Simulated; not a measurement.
# Geometry relaxation, with input and output: SrCdSiS4 (part 1 of 2)

The run: geometry relaxation of SrCdSiS4 (Ama2, 14 atoms in the cell). Method and program: DFT, PBE, plane-wave PAW, default files, scalar-relativistic, no spin polarisation.

It belongs to a series of runs on one base structure; here: volume scaled by 1.01, ions relaxed. Figures and captions count atoms from 1; the log counts them from 0 in places.

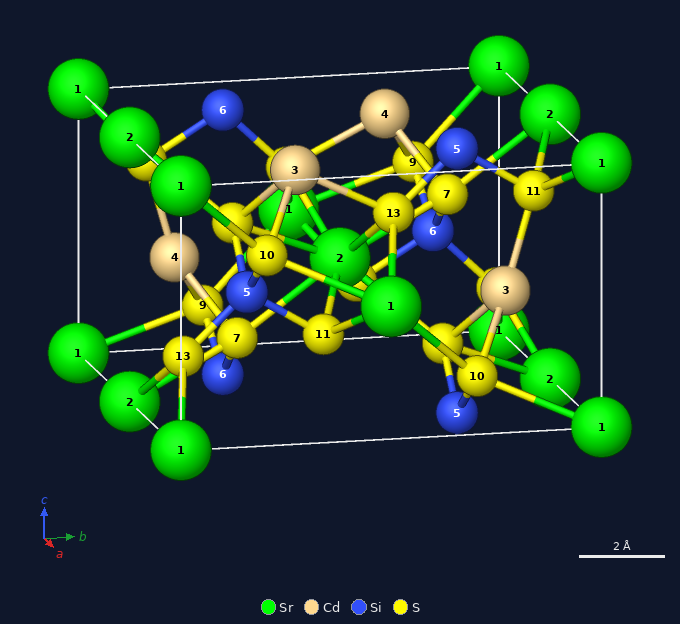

**Figure 1.** The starting structure (ball-and-stick view of the cell 2 times as large as that of the calculation, set on its symmetry axes, seen slightly off an axis; atoms are numbered from 1 in the order of the input).

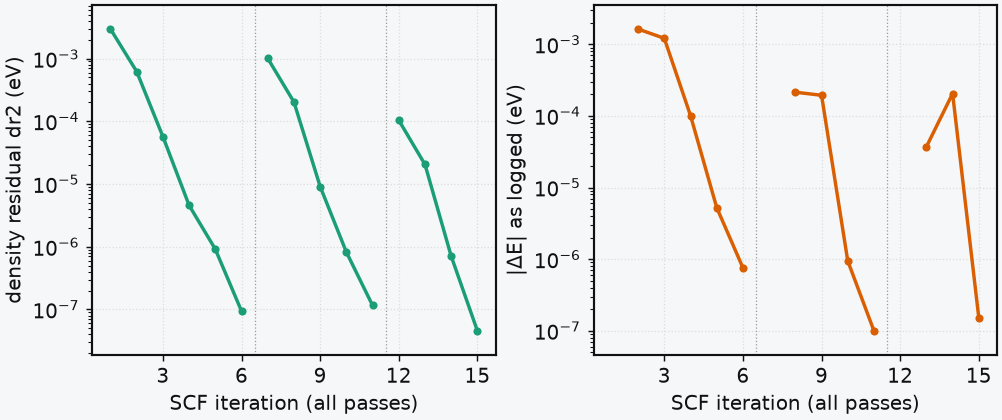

**Figure 2.** Convergence of the self-consistent field: density residual dr2 and size of the energy change against the SCF iteration. The dotted lines part the SCF passes of the relaxation: geometry steps, rejected trials and re-solves on a re-selected basis. The passes take 6, 5 and 4 iterations.

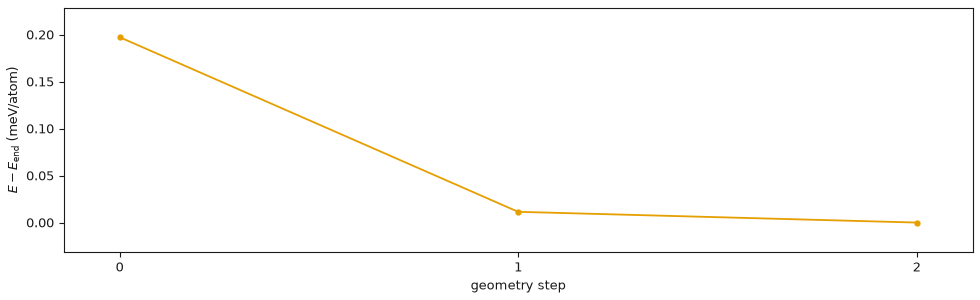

**Figure 3.** Progress of the relaxation, step by step (the first geometry is step 0 here and step 1 in the log). The largest moves, 0.010 Å, are those of S7, S8, S9 and S10. Largest moves by element: S 0.010 Å, Cd 0.009 Å, Sr 0.007 Å, Si 0.003 Å. The cell doesn't change. Among the contacts that change: Sr1–S13 3.133 → 3.142 Å, Cd3–S13 2.651 → 2.643 Å, Si5–S10 2.154 → 2.149 Å, Si5–S13 2.129 → 2.124 Å. The space group stays Ama2 (No. 40). Over 2 geometry steps the energy falls by 0.2 meV per atom. Largest force component: 0.098 eV/Å at the start, 0.011 eV/Å at the end. (Atoms are counted from 1 in the order of the input.)

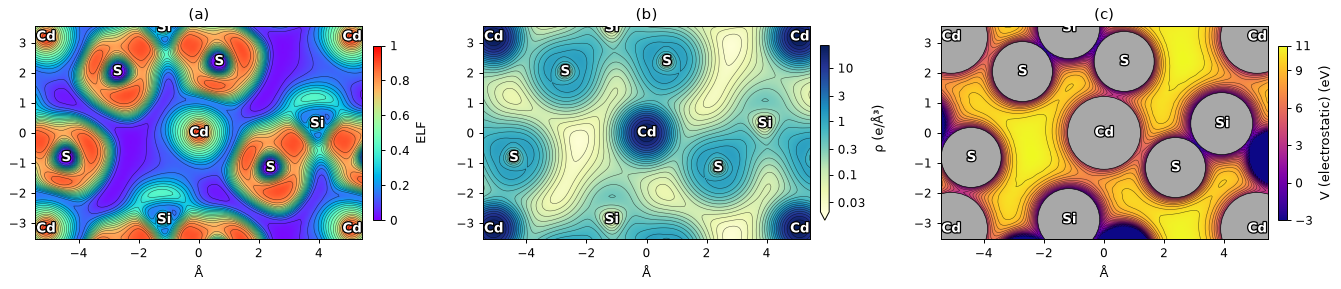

**Figure 4.** (a) electron localisation function; (b) valence charge density (pseudo); (c) electrostatic potential (local pseudopotential plus Hartree) felt by an electron on the (100) plane of the conventional cell. Grey discs, where drawn, cover atomic cores. Si–S (2.12 Å): the density is about 0.84 e/Å³ at the midpoint; the ELF peaks at about 0.90 between the atoms, which marks a shared electron pair. Cd–S (2.47 Å): ρ is about 0.47 e/Å³ halfway; the ELF is about 0.35 at the midpoint. Away from the nuclei the density in this plane falls to 0.02 e/Å³ at its lowest. The strong features right at Cd lie inside the PAW spheres (semicore, d or f shells) and say nothing about bonding. Outside the cores the potential energy rises away from the atoms and is highest about 2.0 Å from the nearest atoms; outside the discs it spans about 14 eV, and its zero is arbitrary. In a PAW calculation such maps are meaningful between the atoms, not at the nuclei.

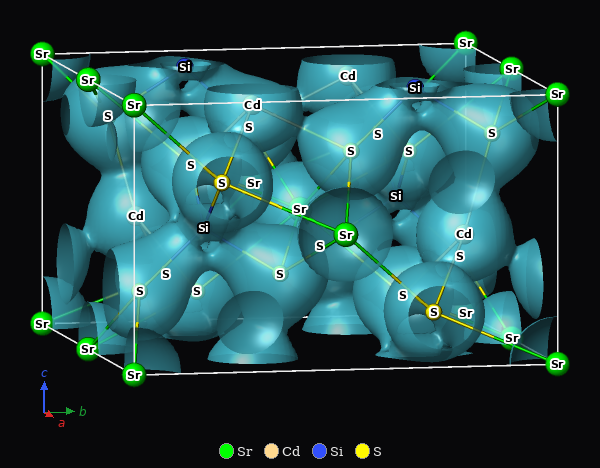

**Figure 5.** Isosurface of the valence pseudo-density at 0.3 e/Å³ (cyan), seen slightly off an axis. Sticks mark near contacts. The outline is the cell set on symmetry axes. At this value the density is joined into sheets; it holds about 80 % of the electrons treated as valence (semicore included). It is pinched off along the Sr–S (3.02 Å) contacts. On the grid the lowest density along these lines, outside the cores, is 0.61 e/Å³ (Si–S, 2.12 Å), 0.47 e/Å³ (Cd–S, 2.47 Å), 0.16 e/Å³ (Sr–S, 3.02 Å) and 0.36 e/Å³ (Cd–S, 2.61 Å).

The input that produced these results follows, with the program's output.

The input:
```yaml
crystal:
  lattice:
    - [10.3162600516, 0.0, 0.0]
    - [0.0, 5.0944190608, 3.195531307]
    - [0.0, -5.0944190608, 3.195531307]
  atoms:
    - { symbol: Sr, position: [0.0, 0.001805755, 0.001805755] }
    - { symbol: Sr, position: [0.5, 0.001805755, 0.001805755] }
    - { symbol: Cd, position: [0.75, 0.2740236527, 0.608818719] }
    - { symbol: Cd, position: [0.25, 0.608818719, 0.2740236527] }
    - { symbol: Si, position: [0.75, 0.7065911703, 0.2712236976] }
    - { symbol: Si, position: [0.25, 0.2712236976, 0.7065911703] }
    - { symbol: S, position: [0.4180532017, 0.4642874547, 0.9132238232] }
    - { symbol: S, position: [0.5819467983, 0.9132238232, 0.4642874547] }
    - { symbol: S, position: [0.0819467983, 0.4642874547, 0.9132238232] }
    - { symbol: S, position: [0.9180532017, 0.9132238232, 0.4642874547] }
    - { symbol: S, position: [0.75, 0.7130085423, 0.9136826943] }
    - { symbol: S, position: [0.25, 0.9136826943, 0.7130085423] }
    - { symbol: S, position: [0.75, 0.325553029, 0.1928044289] }
    - { symbol: S, position: [0.25, 0.1928044289, 0.325553029] }
kpoints:
  mp_grid: { grid: [3, 5, 5] }
scf:
  occupations: { method: fermi_dirac, width: 0.02 }
hamiltonian:
  xc: pbe
  pseudopotentials: { kind: paw }
output:
  forces: true
  stress: true
  populations: true
  efg:
    quadrupole_moments_barn: { Sr: 0.305, S: -0.0694 }
    contact_densities: true
  write_density: true
  write_potential: true
  elf: true
  volumetric_format: npy
relax:
  f_tol: 0.02
  max_steps: 60
```

Launch command:
```bash
dft run input.yaml --threads 1 --pin off --max-ram 3072MiB --backend cpu --events-out ev --progress --plain --runs-dir out
```

The program's output:
```
Warning: output.stress: scf.convergence.dr2_threshold = 1e-7 eV (the SCF's general default) is looser than the 1.4e-9 eV advised for a printed stress (1e-10 eV for each atom of the cell: 14). What an SCF threshold leaves in a stress goes as its square root, and in the free energy as the threshold itself, and one threshold admits the most on a small cell: of the crystals measured, under no hybrid functional and no lock of the moments, on runs that ended without the residual-converged pass, on stresses that held no estimate of that error, the worst erred by over 100 MPa in a component at 1e-7 eV an atom and by under 5 at 1e-10. Every solve of this run answers to scf.convergence.dr2_threshold, and the tensor of one is reported: a single SCF on the reported geometry and on this run's grids (its basis.xc_grid and basis.ecutrho_ratio typed), with scf.convergence.dr2_threshold at 1.4e-9 eV or tighter, prints it and tightens no other solve. Else set scf.convergence.dr2_threshold to 1.4e-9 eV or tighter. The threshold is an SCF's pass mark: one that does not reach it within its budget of iterations ends unconverged, or closes short of it on a stop that the run arms, and scf.convergence.dr2_threshold's page says what that costs each kind of run
Sr, Cd: output.efg is read without spin–orbit coupling, which moves field gradients at and beside such atoms by some per cent and up to a factor of two; PAW files take it under magnetization.noncollinear and magnetization.spin_orbit
Engine: dft, aarch64-unknown-linux-gnu
Pseudopotentials: kind: paw
Pseudopotential: Sr, paw, valence charge 10, recommended cutoff 420 eV (normal), Sr.paw
Pseudopotential: Cd, paw, valence charge 20, recommended cutoff 420 eV (normal), Cd.paw
Pseudopotential: Si, paw, valence charge 4, recommended cutoff 420 eV (normal), Si.paw
Pseudopotential: S, paw, valence charge 6, recommended cutoff 420 eV (normal), S.paw
Functional definition: PBE
  parameter kappa = 0.804
  parameter beta = 0.06672455060314922
  exchange = pbe_x(kappa = kappa, mu = beta*pi^2/3)
  correlation = pbe_c(beta = beta)
Crystal: 14 atoms, lattice volume = 335.885 Å³
Basis set: ecut = 420 eV, 6505 PW (Γ), exchange–correlation on 144×90×90 points (8 copies of the dense FFT grid, shifted against one another)
Bands: 72, of which v1, the nominal top of the filled ones, is band 58 counted from 1 (57 counted from 0)
Symmetry: 4 space group operations
Space group: Ama2 (ITA 40), of the structure as read, at distance tolerance 7.0e-5 Å
k-points: 18 of 75 (time reversal used)
Non-local potential: Sr, projectors of the file, l = 0: 3, l = 1: 2, l = 2: 2
Non-local potential: Cd, projectors of the file, l = 0: 3, l = 1: 2, l = 2: 2, l = 3: 1
Non-local potential: Si, projectors of the file, l = 0: 2, l = 1: 2, l = 2: 2
Non-local potential: S, projectors of the file, l = 0: 2, l = 1: 2, l = 2: 2
PAW form: soft (Blöchl's): semilocal exchange-correlation on the pseudo side does not see the compensation charge
PAW one-centre angular grid: Sr, 110 points (default); XC on 64 Gauss nodes
PAW one-centre angular grid: Cd, 590 points (default); XC on 64 Gauss nodes
PAW one-centre angular grid: Si, 110 points (default); XC on 64 Gauss nodes
PAW one-centre angular grid: S, 110 points (default); XC on 64 Gauss nodes
Initial density: superposition of atomic densities (neutral atoms: chi_scale 0, normalization atom), corrected by the library's trained network
Initial wavefunctions: pseudopotential atomic-orbital guess
Functional: x = pbe(κ = 0.804, μ = 0.2195149727645171), c = pbe(β = 0.06672455060314922)
SCF iter   1: F=—  HF=-32101.374938 eV  |F-HF|=—  |Δ(HF+E_count)|=         —  Δρ=1.03e-3  dr2=2.96e-3  ethr=1.77e-3  ⟨swp⟩=8.9  Hψ=6472  notcnv=0  defer=19
preconditioner: auto → Resta (q_TF=auto, 2.285 Å⁻¹)  ε∞=4.0  [insulator: Δε(μ)=2.842 eV  Ē_g=11.422 eV  σ=0.020 eV  W_gap=1.00  n_scr=66 (ndim 8)  ℏωp=19.9 eV  f_vac=0.044  D(μ)=0.00/eV (n_scr^D=0)  ε∞_Penn≈4.0]
SCF iter   2: F=—  HF=-32101.376567 eV  |F-HF|=—  |Δ(HF+E_count)|=   1.63e-3  Δρ=5.72e-4  dr2=6.22e-4  ethr=2.56e-6  ⟨swp⟩=3.3  Hψ=3131  notcnv=0  defer=119
SCF iter   3: F=—  HF=-32101.377774 eV  |F-HF|=—  |Δ(HF+E_count)|=   1.21e-3  Δρ=1.53e-4  dr2=5.71e-5  ethr=5.36e-7  ⟨swp⟩=2.0  Hψ=2048  notcnv=0  defer=119
SCF iter   4: F=—  HF=-32101.377875 eV  |F-HF|=—  |Δ(HF+E_count)|=   1.01e-4  Δρ=3.72e-5  dr2=4.57e-6  ethr=8.62e-9  ⟨swp⟩=9.6  Hψ=10925  notcnv=0
iter 5 did not close the SCF: its close was put off for the readings that it lacked (scf_convergence_deferred on its scf_iter line)
SCF iter   5: F=-32101.377881 eV  HF=-32101.377880 eV  |F-HF|=5.46e-7  |Δ(HF+E_count)|=   5.25e-6  Δρ=1.64e-5  dr2=9.14e-7  ethr=3.94e-9  ⟨swp⟩=2.0  Hψ=2180  notcnv=0  defer=124
SCF iter   6: F=-32101.377881 eV  HF=-32101.377881 eV  |F-HF|=1.58e-7  |Δ(HF+E_count)|=   7.58e-7  Δρ=4.32e-6  dr2=9.40e-8  ethr=7.88e-10  ⟨swp⟩=8.0  Hψ=9650  notcnv=0
SCF 1 converged in 6 iterations: F = -32101.377881 eV  dr2 = 9.40e-8
  greatest PAW one-centre occupation: 1.000 electrons in one spin orbital (limit 2), on the Cd atom at site 3 (counted from 0), in its partial waves of l = 0
relax step   1: F+E_penalty+E_count = -32101.37788117 eV  Δ(F+E_penalty+E_count) = +0.000e0 eV  max|allowed force component| = 9.798e-2 eV/Å  Δτ_max = 0.0000 Å  (6 SCF iters, dr2 threshold 1.00e-5 eV, accepted)
Initial density: handed on by an earlier stage of this run
Initial wavefunctions: those handed on with the density
iter 1 solved again at ethr=7.12e-7 eV; its pass at ethr=3.10e-3 eV (dr2=8.26e-4 eV) is discarded
SCF iter   1: F=—  HF=-32101.380502 eV  |F-HF|=—  |Δ(HF+E_count)|=         —  Δρ=5.30e-4  dr2=1.01e-3  ethr=7.12e-7  ⟨swp⟩=3.1  Hψ=4601  notcnv=0  defer=124
preconditioner: auto → Resta (q_TF=auto, 2.285 Å⁻¹)  ε∞=4.0  [insulator: Δε(μ)=2.869 eV  Ē_g=11.436 eV  σ=0.020 eV  W_gap=1.00  n_scr=66 (ndim 8)  ℏωp=19.9 eV  f_vac=0.044  D(μ)=0.00/eV (n_scr^D=0)  ε∞_Penn≈4.0]
SCF iter   2: F=—  HF=-32101.380287 eV  |F-HF|=—  |Δ(HF+E_count)|=   2.14e-4  Δρ=2.66e-4  dr2=2.03e-4  ethr=7.12e-7  ⟨swp⟩=2.0  Hψ=1551  notcnv=0  defer=124
SCF iter   3: F=—  HF=-32101.380481 eV  |F-HF|=—  |Δ(HF+E_count)|=   1.94e-4  Δρ=5.45e-5  dr2=9.13e-6  ethr=1.75e-7  ⟨swp⟩=2.0  Hψ=2034  notcnv=0  defer=124
SCF iter   4: F=—  HF=-32101.380482 eV  |F-HF|=—  |Δ(HF+E_count)|=   9.44e-7  Δρ=1.52e-5  dr2=8.22e-7  ethr=7.87e-9  ⟨swp⟩=2.0  Hψ=1781  notcnv=0  defer=124
SCF iter   5: F=-32101.380483 eV  HF=-32101.380483 eV  |F-HF|=5.18e-8  |Δ(HF+E_count)|=   9.98e-8  Δρ=5.66e-6  dr2=1.16e-7  ethr=5.17e-10  ⟨swp⟩=10.1  Hψ=9512  notcnv=0
SCF 2 converged in 5 iterations: F = -32101.380483 eV  dr2 = 1.16e-7
relax step   2: F+E_penalty+E_count = -32101.38048257 eV  Δ(F+E_penalty+E_count) = -2.601e-3 eV  max|allowed force component| = 2.471e-2 eV/Å  Δτ_max = 0.0108 Å  (5 SCF iters, dr2 threshold 6.00e-7 eV, accepted)
SCF iter   1: F=—  HF=-32101.380475 eV  |F-HF|=—  |Δ(HF+E_count)|=         —  Δρ=1.82e-4  dr2=1.04e-4  ethr=8.10e-7  ⟨swp⟩=3.1  Hψ=2681  notcnv=0  defer=124
preconditioner: auto → Resta (q_TF=auto, 2.285 Å⁻¹)  ε∞=4.0  [insulator: Δε(μ)=2.868 eV  Ē_g=11.438 eV  σ=0.020 eV  W_gap=1.00  n_scr=66 (ndim 8)  ℏωp=19.9 eV  f_vac=0.044  D(μ)=0.00/eV (n_scr^D=0)  ε∞_Penn≈4.0]
SCF iter   2: F=—  HF=-32101.380438 eV  |F-HF|=—  |Δ(HF+E_count)|=   3.70e-5  Δρ=9.20e-5  dr2=2.05e-5  ethr=8.99e-8  ⟨swp⟩=2.4  Hψ=1999  notcnv=0  defer=124
SCF iter   3: F=—  HF=-32101.380642 eV  |F-HF|=—  |Δ(HF+E_count)|=   2.05e-4  Δρ=1.72e-5  dr2=7.07e-7  ethr=1.77e-8  ⟨swp⟩=2.1  Hψ=1756  notcnv=0  defer=124
SCF iter   4: F=-32101.380643 eV  HF=-32101.380643 eV  |F-HF|=1.77e-9  |Δ(HF+E_count)|=   1.52e-7  Δρ=3.74e-6  dr2=4.56e-8  ethr=8.62e-11  ⟨swp⟩=10.1  Hψ=9175  notcnv=0
SCF 3 converged in 4 iterations: F = -32101.380643 eV  dr2 = 4.56e-8
relax step   3: F+E_penalty+E_count = -32101.38064255 eV  Δ(F+E_penalty+E_count) = -1.600e-4 eV  max|allowed force component| = 1.139e-2 eV/Å  Δτ_max = 0.0039 Å  (4 SCF iters, accepted)
NSCF: frozen V_eff on 18 k-points
the band table was solved once a step of the walk had ended and its energy, with any forces and stress, was formed, with the checks that follow a solve (6936 applications of the Hamiltonian). They found nothing against the state; the energy, forces and stress were not computed again (output.eigenvalues in the input reference)
SCF converged after 4 iterations
Free energy (F): -32101.380643 eV
Harris-Foulkes:  -32101.380643 eV  (|F-HF|=1.77e-9)
Internal energy: -32101.380643 eV  (E = F + TS)
E sigma→0 (E₀):  -32101.380643 eV
Fermi energy:    7.076029 eV
--- Per-component energies (eV) ---
  E_band       = -1274.029538
  E_kinetic    = 2443.404814
  E_local      = -11467.020309  (includes V_loc(G=0)·N_el)
  E_nonlocal   = 748.421486
  E_hartree    = 4887.496539
  E_xc         = -1591.991775
  E_vxc        = -1566.279223  (∫ρ·V_xc dr)
  E_paw        = -19384.759102  (= ΣΔE_a)
  E_vpaw       = -1207.535967  (= ΣTr[D̂ρ^β])
  E_aug_tail   = 0.000049  (compensation charges beyond the density's cutoff)
  E_ewald      = -7736.932346
  E_smearing   = -0.000000  (= −TS)
  E_closure    = -0.000000  (closes the sum)
  Σ components = -32101.380643   (vs F -32101.380643, Δ=0.00e0)
```

Run time: the run behind this (14 atoms in its input) took 2.8 min on one thread of Arm Neoverse V2, with a peak memory of 0.78 GiB. The host was shared with other jobs. The program was a development build.
